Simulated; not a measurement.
## NiSi: single-point calculation

- system: NiSi (8 atoms in the cell)
- method: DFT PBEsol, scalar-relativistic, plane waves, PAW, no spin polarisation

The structure derives from an entry of the Crystallography Open Database. It belongs to a series of runs on one base structure; here: all Ni atoms moved -0.150 Å, as atom 5 along Cartesian [0 0 1]. Figures and captions count atoms from 1; the log counts them from 0 in places.

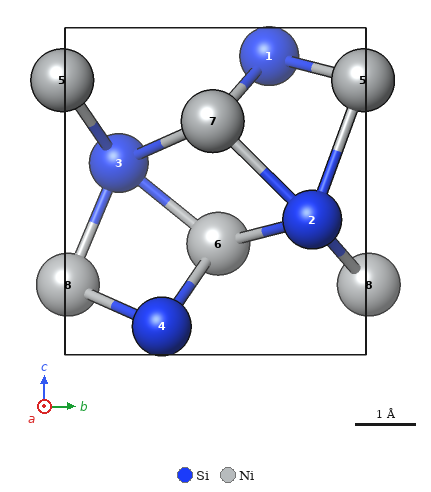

The structure as given in the input (ball-and-stick view of the cell of the calculation, set on other vectors, along the a axis; atoms are numbered from 1 in the order of the input). An atom can appear more than once, as a periodic image.

**The input**
```yaml
crystal:
  lattice:
    - [5.0878282843, 0.0, 0.0]
    - [0.0, 3.357771491, 0.0]
    - [0.0, 0.0, 5.5278301702]
  atoms:
    - { symbol: Si, position: [0.3214276657, 0.75, 0.0865554855] }
    - { symbol: Si, position: [0.1785723343, 0.25, 0.5865554855] }
    - { symbol: Si, position: [0.8214276657, 0.75, 0.4134445145] }
    - { symbol: Si, position: [0.6785723343, 0.25, 0.9134445145] }
    - { symbol: Ni, position: [0.009300731, 0.25, 0.1602509426] }
    - { symbol: Ni, position: [0.490699269, 0.75, 0.6602509426] }
    - { symbol: Ni, position: [0.509300731, 0.25, 0.285478215] }
    - { symbol: Ni, position: [0.990699269, 0.75, 0.785478215] }
basis:
  ecutwfc: 420
kpoints:
  mp_grid: { grid: [8, 12, 8] }
hamiltonian:
  xc: pbesol
scf:
  occupations: { method: gaussian, width: 0.15 }
output:
  forces: true
  stress: true
  eigenvalues: true
  write_density: true
  write_potential: true
  elf: true
  volumetric_format: npy
```

Run on 2 threads of Intel Xeon @ 2.50GHz (Skylake/Cascade Lake), 192 GiB of memory available, shared host.

Run as:
```bash
dft run input.yaml --threads 2 --pin off --max-ram 5120MiB --backend cpu --events-out ev --progress --plain --runs-dir out
```

**What the program printed**
```
Engine: dft, x86_64-unknown-linux-gnu
Pseudopotentials: kind: paw
Pseudopotential: Si, paw, valence charge 4, recommended cutoff 420 eV (normal), Si.paw
Pseudopotential: Ni, paw, valence charge 18, recommended cutoff 420 eV (normal), Ni.paw
Functional definition: PBEsol
  exchange = pbesol_x
  correlation = pbesol_c
Crystal: 8 atoms, lattice volume = 94.436 Å³
Basis set: ecut = 420 eV, 1845 PW (Γ), exchange–correlation on 72×48×80 points (8 copies of the dense FFT grid, shifted against one another)
Bands: 53, of which v1, the nominal top of the filled ones, is band 44 counted from 1 (43 counted from 0)
Symmetry: 4 space group operations
Space group: Pmn21 (ITA 31), of the structure as read, at distance tolerance 4.6e-5 Å
k-points: 175 of 768 (time reversal used)
Non-local potential: Si, projectors of the file, l = 0: 2, l = 1: 2, l = 2: 2
Non-local potential: Ni, projectors of the file, l = 0: 3, l = 1: 2, l = 2: 3, l = 3: 1
PAW form: soft (Blöchl's): semilocal exchange-correlation on the pseudo side does not see the compensation charge
PAW frozen core: Si, regenerated for the run's functional, and the local potential with it (the file was generated under x = pbe(κ = 0.804, μ = 0.2195149727645171), c = pbe(β = 0.06672455060314922))
PAW frozen core: Ni, regenerated for the run's functional, and the local potential with it (the file was generated under x = pbe(κ = 0.804, μ = 0.2195149727645171), c = pbe(β = 0.06672455060314922))
PAW one-centre angular grid: Si, 110 points (default); XC on 64 Gauss nodes
PAW one-centre angular grid: Ni, 590 points (default); XC on 64 Gauss nodes
Initial density: superposition of atomic densities (neutral atoms: chi_scale 0, normalization atom), corrected by the library's trained network
Initial wavefunctions: pseudopotential atomic-orbital guess
Functional: x = pbesol(κ = 0.804, μ = 0.12345679012345678), c = pbesol(β = 0.046)
SCF iter   1: F=—  HF=-25710.262621 eV  |F-HF|=—  |Δ(HF+E_count)|=         —  Δρ=1.61e-2  dr2=1.29e-1  ethr=1.77e-3  ⟨swp⟩=7.1  Hψ=35910  notcnv=0
preconditioner: auto → Kerker (q_TF=auto, 2.696 Å⁻¹)  [metal: Δε(μ)=0.012 eV  Ē_g=7.221 eV  σ=0.150 eV  W_gap=0.05  n_scr=34 (ndim 8)  ℏωp=28.6 eV  f_vac=0.000  D(μ)=1.79/eV (n_scr^D=8)]
SCF iter   2: F=—  HF=-25710.242446 eV  |F-HF|=—  |Δ(HF+E_count)|=   2.02e-2  Δρ=3.80e-3  dr2=7.05e-3  ethr=1.47e-4  ⟨swp⟩=2.8  Hψ=18415  notcnv=0  defer=227
SCF iter   3: F=—  HF=-25710.241405 eV  |F-HF|=—  |Δ(HF+E_count)|=   1.04e-3  Δρ=1.12e-3  dr2=7.49e-4  ethr=8.01e-6  ⟨swp⟩=1.3  Hψ=9505  notcnv=0  defer=227
SCF iter   4: F=—  HF=-25710.241217 eV  |F-HF|=—  |Δ(HF+E_count)|=   1.88e-4  Δρ=2.37e-4  dr2=4.92e-5  ethr=8.51e-7  ⟨swp⟩=2.1  Hψ=12826  notcnv=0  defer=227
SCF iter   5: F=—  HF=-25710.241216 eV  |F-HF|=—  |Δ(HF+E_count)|=   6.75e-7  Δρ=7.80e-5  dr2=5.33e-6  ethr=5.59e-8  ⟨swp⟩=2.2  Hψ=13868  notcnv=0  defer=227
SCF iter   6: F=—  HF=-25710.241216 eV  |F-HF|=—  |Δ(HF+E_count)|=   7.33e-7  Δρ=3.14e-5  dr2=5.98e-7  ethr=6.05e-9  ⟨swp⟩=2.2  Hψ=12918  notcnv=0  defer=227
SCF iter   7: F=—  HF=-25710.241216 eV  |F-HF|=—  |Δ(HF+E_count)|=   3.73e-9  Δρ=1.43e-5  dr2=1.46e-7  ethr=1.14e-10  ⟨swp⟩=13.7  Hψ=72731  notcnv=0
SCF iter   8: F=-25710.241216 eV  HF=-25710.241216 eV  |F-HF|=3.35e-9  |Δ(HF+E_count)|=   1.71e-8  Δρ=2.46e-6  dr2=6.02e-9  ethr=1.14e-10  ⟨swp⟩=7.1  Hψ=56423  notcnv=0
SCF 1 converged in 8 iterations: F = -25710.241216 eV  dr2 = 6.02e-9
  greatest PAW one-centre occupation: 1.001 electrons in one spin orbital (limit 2), on the Ni atom at site 5 (counted from 0), in its partial waves of l = 1
```

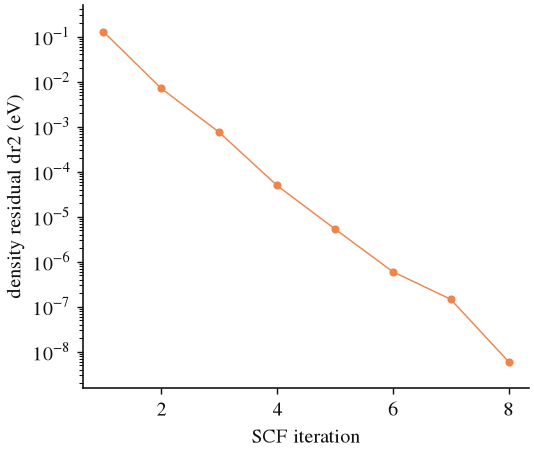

Convergence of the self-consistent field: density residual dr2 against the SCF iteration. The residual falls at every step.

```
SCF converged after 8 iterations
Free energy (F): -25710.241216 eV
Harris-Foulkes:  -25710.241216 eV  (|F-HF|=3.35e-9)
Internal energy: -25710.221427 eV  (E = F + TS)
E sigma→0 (E₀):  -25710.231321 eV
Entropy (-TS):   -0.019789 eV (-2.474 meV/atom)
Fermi energy:    15.098333 eV
--- Per-component energies (eV) ---
  E_band       = -1275.193977
  E_kinetic    = 1317.421119
  E_local      = -17730.298669  (includes V_loc(G=0)·N_el)
  E_nonlocal   = 2640.688212
  E_hartree    = 7619.518240
  E_xc         = -568.888144
  E_vxc        = -640.819897  (∫ρ·V_xc dr)
  E_paw        = -8373.396860  (= ΣΔE_a)
  E_vpaw       = -2101.225577  (= ΣTr[D̂ρ^β])
  E_aug_tail   = 0.002010  (compensation charges beyond the density's cutoff)
  E_ewald      = -10616.182732
  E_core_change = 0.915398  (= ΣΔE_core)
  E_smearing   = -0.019789  (= −TS)
  E_closure    = -0.000000  (closes the sum)
  Σ components = -25710.241216   (vs F -25710.241216, Δ=0.00e0)
--- Forces (eV/Å), atoms counted from 1 ---
  atom   1  Si    -0.54294805     0.00000000    -0.99592113
  atom   2  Si     0.54294805     0.00000000    -0.99592113
  atom   3  Si     0.47428467     0.00000000    -1.45207250
  atom   4  Si    -0.47428467     0.00000000    -1.45207250
  atom   5  Ni     0.29471605     0.00000000     1.07431705
  atom   6  Ni    -0.29471605     0.00000000     1.07431705
  atom   7  Ni    -0.07194970     0.00000000     1.37367594
  atom   8  Ni     0.07194970     0.00000000     1.37367594
  max |Σ_I F_I| component: 1.28e-6 eV/Å
--- Stress (GPa, compression-positive) ---
        2.219450       0.000000       0.000000
        0.000000       1.538759       0.000000
        0.000000       0.000000       1.971064
  P = ⅓ Tr σ = 1.9098 GPa (19.098 kbar)
--- Band table (eV; the first three rows and the last of 175) ---
  k-point 0: bands = ["-88.6916", "-88.6914", "-88.5345", "-88.5344", "-49.3016", "-49.3011", "-49.2440", "-49.2434", "-49.2078", "-49.2045", "-49.1568", "-49.1551", "-49.0470", "-49.0464", "-49.0407", "-49.0395", "1.8376", "5.3405", "6.5385", "7.1902", "8.3591", "8.9131", "10.4376", "10.8583", "10.8919", "10.9749", "11.1247", "11.1603", "11.2892", "11.5872", "11.8621", "11.8795", "12.2039", "12.3308", "12.5732", "12.6191", "12.8276", "12.8442", "12.8919", "13.0400", "13.3052", "13.7894", "13.9052", "14.1597", "15.7224", "16.4616", "18.3698", "18.9984", "19.0994", "19.5207", "20.2314", "21.2466", "21.3123"]
  k-point 1: bands = ["-88.6916", "-88.6914", "-88.5345", "-88.5344", "-49.3016", "-49.3011", "-49.2440", "-49.2434", "-49.2077", "-49.2046", "-49.1567", "-49.1552", "-49.0469", "-49.0464", "-49.0407", "-49.0395", "1.9112", "4.9612", "6.8034", "7.2241", "8.3364", "9.1169", "10.2874", "10.8820", "10.9006", "10.9090", "10.9124", "11.2851", "11.2875", "11.6155", "11.8461", "11.8781", "12.2458", "12.3923", "12.5736", "12.5947", "12.6946", "12.8015", "12.8754", "13.0293", "13.4282", "13.8427", "14.0582", "14.1311", "15.8643", "16.6677", "18.0442", "19.1371", "19.2133", "19.2739", "19.8162", "21.2477", "21.4150"]
  k-point 2: bands = ["-88.6915", "-88.6914", "-88.5345", "-88.5344", "-49.3015", "-49.3011", "-49.2439", "-49.2435", "-49.2073", "-49.2050", "-49.1565", "-49.1554", "-49.0469", "-49.0465", "-49.0406", "-49.0397", "2.1304", "4.2764", "7.2203", "7.3216", "8.2506", "9.6220", "9.7637", "10.7011", "10.8864", "10.9457", "10.9558", "11.2957", "11.4600", "11.6912", "11.7707", "11.9185", "12.2147", "12.3765", "12.5104", "12.5188", "12.5331", "12.7890", "12.9907", "13.0016", "13.6337", "13.6405", "14.1667", "14.5957", "16.0919", "17.1878", "17.4012", "18.5784", "19.2558", "19.4395", "19.6462", "21.2369", "21.6704"]
  k-point 174: bands = ["-88.6913", "-88.6913", "-88.5344", "-88.5344", "-49.3010", "-49.3010", "-49.2485", "-49.2485", "-49.1923", "-49.1923", "-49.1659", "-49.1659", "-49.0495", "-49.0495", "-49.0423", "-49.0423", "6.3035", "6.3035", "6.3248", "6.3248", "8.3034", "8.3034", "8.4299", "8.4299", "11.0804", "11.0804", "11.3510", "11.3510", "11.5968", "11.5968", "11.8095", "11.8095", "12.3232", "12.3232", "12.4117", "12.4117", "12.6915", "12.6915", "12.8812", "12.8812", "13.0419", "13.0419", "13.2222", "13.2222", "17.6758", "17.6758", "17.7853", "17.7853", "18.6484", "18.6484", "18.7349", "18.7349", "21.0020"]
```

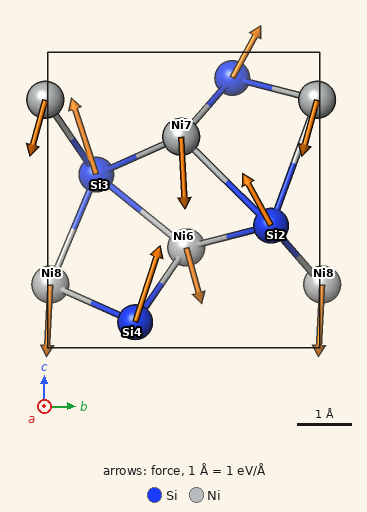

Forces on the atoms as orange arrows (ball-and-stick view of the cell of the calculation, set on other vectors, along the a axis; atoms are numbered from 1 in the order of the input). The largest act on Si3, Si4 (1.53 eV/Å); Ni7, Ni8 (1.38 eV/Å); Si1, Si2 (1.13 eV/Å); Ni5, Ni6 (1.11 eV/Å). The geometry is not a stationary point of this energy.

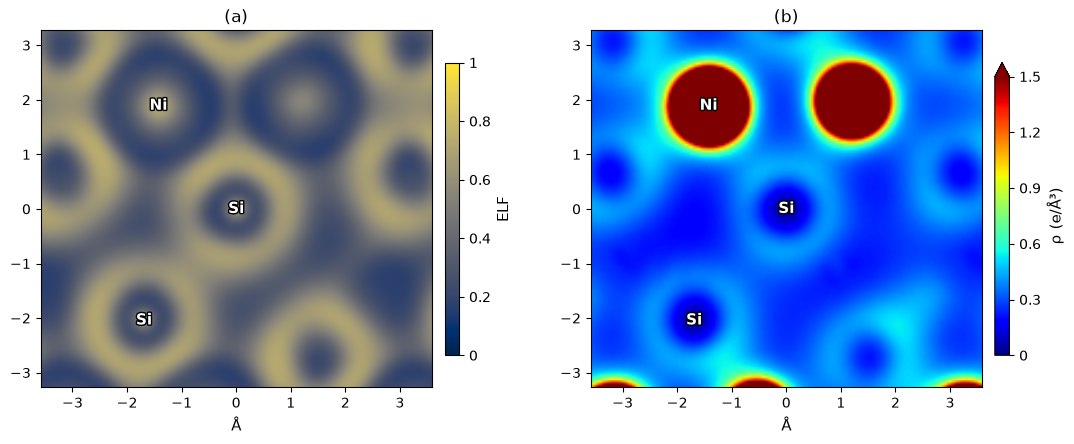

(a) electron localisation function; (b) valence pseudo-density on the (111) plane of the conventional cell. The section cuts through Si and Ni sites. Si–Ni (2.37 Å): ρ is about 0.43 e/Å³ halfway; the ELF is about 0.45 at the midpoint. Away from the nuclei the density in this plane falls to 0.18 e/Å³ at its lowest. The strong features right at Ni lie inside the PAW spheres (semicore, d or f shells) and say nothing about bonding. In a PAW calculation such maps are meaningful between the atoms, not at the nuclei.

**Key numbers**

| quantity | value |
| --- | --- |
| outcome | converged |
| space group (tolerance 0.01 Å) | Pmn2₁ (31) |
| electrons treated | 88 |
| free energy | −25710.2412 eV |
| Fermi energy | 15.098 eV |
| gap on the k-point mesh | none (metallic) |
| pressure | 1.91 GPa |
| largest force (length of the vector) | 1.528 eV/Å |
| wall time | 70 s (CPU time 2.3 min) |
| peak memory | 0.87 GiB |

**Remarks**

The run has no spin polarisation, so a magnetic state may lie lower.
